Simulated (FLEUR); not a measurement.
# TbSe: which magnetic order is lowest, part 3 of 3

Aim: find out whether TbSe carries moments, and which collinear order costs least.

FLEUR MaX-R8.1; PBE with U = 6 eV on Tb f; all-electron FLAPW, Dirac cores, scalar-relativistic bands.

So far, largest spin moment in the muffin-tin sphere (μB): step 2 (start 1: ferro +) 6.03; step 3 (run 2 (antiferro q=(0,1/2,1/2) +-)) 6.07; step 4 (order 3, typed as antiferro q=(0,0,1/2) +-) 6.14.

## Step 6: Spin–orbit coupling, moments along [001]

Level of this step: PBE with U = 6 eV on Tb f; all-electron FLAPW, Dirac cores, scalar-relativistic bands with spin-orbit coupling (FLEUR).

Spin–orbit coupling ties the spins to the lattice and lets orbital moments form.

A new self-consistent run of the start antiferro q=(0,0,1/2) +-, with the moments along z. Here n_mmp_mat seeds f states of whole m by Hund's three rules.

File inp.xml:

```
<?xml version="1.0" encoding="UTF-8" standalone="no"?>
<fleurInput fleurInputVersion="0.39">
   <comment>
      TbSe
   </comment>
   <calculationSetup>
      <cutoffs Kmax="3.6" Gmax="10.8" GmaxXC="10.8" numbands="150"/>
      <scfLoop itmax="130" minDistance="0.0001" maxIterBroyd="15" imix="Anderson" alpha="0.05" precondParam="0.0" spinf="2.0" sdNocoIR="T"/>
      <coreElectrons ctail="T" frcor="F" kcrel="0" coretail_lmax="0"/>
      <xcFunctional name="pbe" relativisticCorrections="F"/>
      <magnetism jspins="2"/>
      <soc l_soc="T" theta="0.0" phi="0.0" spav="F"/>
      <expertModes spex="0" secvar="F"/>
      <geometryOptimization l_f="F" forcealpha="1.0" forcemix="BFGS" epsdisp="0.00001" epsforce="0.00001"/>
      <ldaU l_linMix="F" mixParam="0.05" spinf="1.0"/>
   </calculationSetup>
   <cell>
      <bzIntegration valenceElectrons="70.0" mode="hist" fermiSmearingEnergy="0.00183747">
         <kPointListSelection listName="default-1"/>
         <xi:include xmlns:xi="http://www.w3.org/2001/XInclude" href="kpts.xml"> </xi:include>
      </bzIntegration>
      <xi:include xmlns:xi="http://www.w3.org/2001/XInclude" href="sym.xml"> </xi:include>
      <bulkLattice scale="1.0">
         <bravaisMatrix>
            <row-1>    0.0000000000000000     5.4244588406642995     5.4244588406642995</row-1>
            <row-2>    5.4244588406642995     0.0000000000000000     5.4244588406642995</row-2>
            <row-3>   10.8489176813285990    10.8489176813285990     0.0000000000000000</row-3>
         </bravaisMatrix>
      </bulkLattice>
   </cell>
   <atomSpecies>
      <species name="Terbium (T6.001" element="Tb" atomicNumber="65">
         <mtSphere radius="2.64" gridPoints="873" logIncrement="0.015"/>
         <atomicCutoffs lmax="10" lnonsphr="8"/>
         <electronConfig flipSpins="F">
            <coreConfig>(1s1/2) (2s1/2) (2p1/2) (2p3/2) (3s1/2) (3p1/2) (3p3/2) (4s1/2) (3d3/2) (3d5/2) (4p1/2) (4p3/2) (4d3/2) (4d5/2)</coreConfig>
            <valenceConfig>(5s1/2) (5p1/2) (5p3/2) (6s1/2) (4f5/2) (4f7/2)</valenceConfig>
            <stateOccupation state="(4f5/2)" spinUp="3.0" spinDown="0.8571428571429"/>
            <stateOccupation state="(4f7/2)" spinUp="4.0" spinDown="1.1428571428571"/>
         </electronConfig>
         <energyParameters s="6" p="6" d="5" f="4"/>
         <ldaU l="3" U="6.0" J="0.0" l_amf="F"/>
         <lo type="SCLO" l="0" n="5" eDeriv="0"/>
         <lo type="SCLO" l="1" n="5" eDeriv="0"/>
      </species>
      <species name="Terbium (T-6.001" element="Tb" atomicNumber="65">
         <mtSphere radius="2.64" gridPoints="873" logIncrement="0.015"/>
         <atomicCutoffs lmax="10" lnonsphr="8"/>
         <electronConfig flipSpins="F">
            <coreConfig>(1s1/2) (2s1/2) (2p1/2) (2p3/2) (3s1/2) (3p1/2) (3p3/2) (4s1/2) (3d3/2) (3d5/2) (4p1/2) (4p3/2) (4d3/2) (4d5/2)</coreConfig>
            <valenceConfig>(5s1/2) (5p1/2) (5p3/2) (6s1/2) (4f5/2) (4f7/2)</valenceConfig>
            <stateOccupation state="(4f5/2)" spinUp="0.8571428571429" spinDown="3.0"/>
            <stateOccupation state="(4f7/2)" spinUp="1.1428571428571" spinDown="4.0"/>
         </electronConfig>
         <energyParameters s="6" p="6" d="5" f="4"/>
         <ldaU l="3" U="6.0" J="0.0" l_amf="F"/>
         <lo type="SCLO" l="0" n="5" eDeriv="0"/>
         <lo type="SCLO" l="1" n="5" eDeriv="0"/>
      </species>
      <species name="Selenium (Se)" element="Se" atomicNumber="34">
         <mtSphere radius="2.64" gridPoints="873" logIncrement="0.014"/>
         <atomicCutoffs lmax="10" lnonsphr="8"/>
         <electronConfig flipSpins="F">
            <coreConfig>(1s1/2) (2s1/2) (2p1/2) (2p3/2) (3s1/2) (3p1/2) (3p3/2)</coreConfig>
            <valenceConfig>(4s1/2) (3d3/2) (3d5/2) (4p1/2) (4p3/2)</valenceConfig>
            <stateOccupation state="(4p1/2)" spinUp="0.666667" spinDown="0.666667"/>
            <stateOccupation state="(4p3/2)" spinUp="1.333333" spinDown="1.333333"/>
         </electronConfig>
         <energyParameters s="4" p="4" d="3" f="4"/>
      </species>
   </atomSpecies>
   <atomGroups>
      <atomGroup species="Terbium (T6.001">
         <relPos label="                   1">.0000000000 .0000000000 .0000000000</relPos>
         <force calculate="T" relaxXYZ="TTT"/>
      </atomGroup>
      <atomGroup species="Terbium (T-6.001">
         <relPos label="                   2">.0000000000 .0000000000 1.000/2.000</relPos>
         <force calculate="T" relaxXYZ="TTT"/>
      </atomGroup>
      <atomGroup species="Selenium (Se)">
         <relPos label="                   3">1.000/2.000 1.000/2.000 1.000/4.000</relPos>
         <relPos label="                   4">1.000/2.000 1.000/2.000 -1.000/4.000</relPos>
         <force calculate="T" relaxXYZ="TTT"/>
      </atomGroup>
   </atomGroups>
   <output dos="F" band="F" slice="F">
      <bandDOS minEnergy="-.5*Htr" maxEnergy="0.5*Htr" sigma="0.015" storeEVData="T"/>
      <plotting iplot="0" polar="F">
         <plot TwoD="T" vec1="  1.0  0.0  0.0" vec2="  0.0  1.0  0.0" vec3="  0.0  0.0  1.0" zero="  0.0  0.0  0.0" file="plot"/>
      </plotting>
      <moessbauerParams electricFieldGradient="F" isomerShift="F" coreHyperfine="F" valenceHyperfine="F"/>
   </output>
</fleurInput>
```

File crystal.txt:

```
TbSe
&input film=F cartesian=F /
0.00000000000  2.87050000000  2.87050000000
2.87050000000  0.00000000000  2.87050000000
5.74100000000  5.74100000000  0.00000000000
1.8897261246
1.0 1.0 1.0

4
65 0.00000000000  0.00000000000  0.00000000000 : 6.001
65 0.00000000000  0.00000000000  0.50000000000 : -6.001
34 0.50000000000  0.50000000000  0.25000000000
34 0.50000000000  0.50000000000  0.75000000000

&soc 0.0000000 0.0000000 /
&kpt div1=6 div2=6 div3=3 gamma=T /
```

Run with:

```bash
$ OMP_NUM_THREADS=1 inpgen -f crystal.txt > inpgen.log  # inp.xml is then edited as shown
$ OMP_NUM_THREADS=1 mpirun -n 4 fleur_MPI > fleur.log
```

What it wrote:

```text
[banner, memory and clock lines left out]
Welcome to FLEUR        (www.flapw.de)
      MaX-Release 8.1          (www.max-centre.eu)

 ========== k-point set info ==========
 Selected k-point list: default-1
 k-point list type: mesh
 6 x 6 x 3
 Number of k points: 56

 [... set-up left out ...]
 Iteration:     1   Distance:      29.71173918 me/bohr^3
 Iteration:     2   Distance:      28.50717294 me/bohr^3
 Iteration:     3   Distance:      26.76924675 me/bohr^3
 Iteration:     4   Distance:      29.03272647 me/bohr^3
 Iteration:     5   Distance:      15.22626107 me/bohr^3
 Iteration:     6   Distance:       5.61788507 me/bohr^3
 Iteration:     7   Distance:       8.83502342 me/bohr^3
 Iteration:     8   Distance:       8.15655486 me/bohr^3
 Invalid elements in DFT+U matrix after mixing:
 Reset of history
[... lines left out ...]
[... 73 iterations left out ...]
[... lines left out ...]
 Iteration:    88   Distance:       0.92790519 me/bohr^3
 Iteration:    89   Distance:       1.06237683 me/bohr^3
 Iteration:    90   Distance:       0.98673993 me/bohr^3
 Iteration:    91   Distance:       1.00451597 me/bohr^3
 Iteration:    92   Distance:       0.76328545 me/bohr^3
 Iteration:    93   Distance:       1.35655929 me/bohr^3

--- out.xml (last complete iteration) ---
<iteration numberForCurrentRun="   93" overallNumber="   93">
         [... left out ...]
         <bandgap value="0.0072848181" units="eV"/>
         <sumValenceSingleParticleEnergies value="-35.4881743732" units="Htr"/>
         <FermiEnergy value="0.4038163164" units="Htr"/>
         [... left out ...]
         <magneticMomentsInMTSpheres units="muBohr">
            <globalMagMoment atomType="1" vec="0.00000   0.00000   6.08650"/>
            <globalMagMoment atomType="2" vec="0.00000   0.00000  -6.07608"/>
            <globalMagMoment atomType="3" vec="0.00000   0.00000   0.00001"/>
         </magneticMomentsInMTSpheres>
         <orbitalMomentsInMTSpheres units="muBohr">
            <globalMagMoment atomType="1" vec="-0.02333  -0.02333   2.94504"/>
            <globalMagMoment atomType="2" vec="0.03964   0.03964  -2.94029"/>
            <globalMagMoment atomType="3" vec="0.00002   0.00002  -0.00001"/>
         </orbitalMomentsInMTSpheres>
         [... left out ...]
         <totalEnergy value="   -28298.8545428477" units="Htr">
            <sumOfEigenvalues value="   -17215.9333535118">
               <coreElectrons value="-17180.4451791386"/>
               <valenceElectrons value="-35.4881743732"/>
            </sumOfEigenvalues>
         [... left out ...]
            <freeEnergy value="-28298.8553927477"/>
            <extrapolationTo0K value="-28298.8549677977"/>
         </totalEnergy>
         [... left out ...]
         <ldaUDensityMatrixConvergence>
            <distance spin="1" distance="0.060938"/>
            <distance spin="2" distance="0.064207"/>
         </ldaUDensityMatrixConvergence>
         <densityConvergence units="me/bohr^3">
            <chargeDensity spin="1" distance="0.9094165367"/>
            <chargeDensity spin="2" distance="0.9682164288"/>
            <overallChargeDensity distance="1.2995037072"/>
            <spinDensity distance="1.3565592857"/>
         </densityConvergence>
      </iteration>
```

Elapsed: 31 min, on 4 MPI ranks of Arm Neoverse V1, shared host; peak memory 0.95 GiB.

The run was cut off at its time limit.

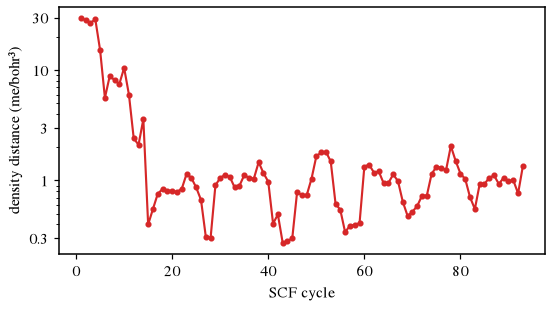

Distance of input and output densities by cycle.

After 93 cycles the density distance stands at 1.4 me/bohr³, above the threshold of 0.0001.

## Step 7: What came out

```json
{
 "lowest state found": "antiferromagnetic (typed antiferro q=(0,0,1/2) +-)",
 "largest site spin moment": "6.14 μB",
 "next finished state": "antiferromagnetic, 19.6 meV a seeded atom higher"
}
```

The lowest state found is antiferromagnetic, reached from the start antiferro q=(0,0,1/2) +-, with moments up to 6.14 μB. The next finished state costs 20 meV a seeded atom. The self-consistent run with spin–orbit coupling gave no result. This is the lowest of 3 finished starts, no proof of the ground state. Open f shells have many stationary orbital fillings, so the state need not be the lowest, and spin-only moments miss the orbital part.

[Logs and program files are shortened in this print: banners, set-up blocks, solver, clock and traceback lines can be left out without a mark of their own.]

[Logs are printed without paths, hosts, clocks, repeated set-up lines and the standing remarks that a program may print on its own settings, such as how far it seeks lower states.]

[Hosts, paths, dates, database ids (printed as entryN), source tags and the programs' standing remarks are cut or masked in the printed files.]

[Where a cell is said to come from a database of computed structures, the database is the Materials Project.]
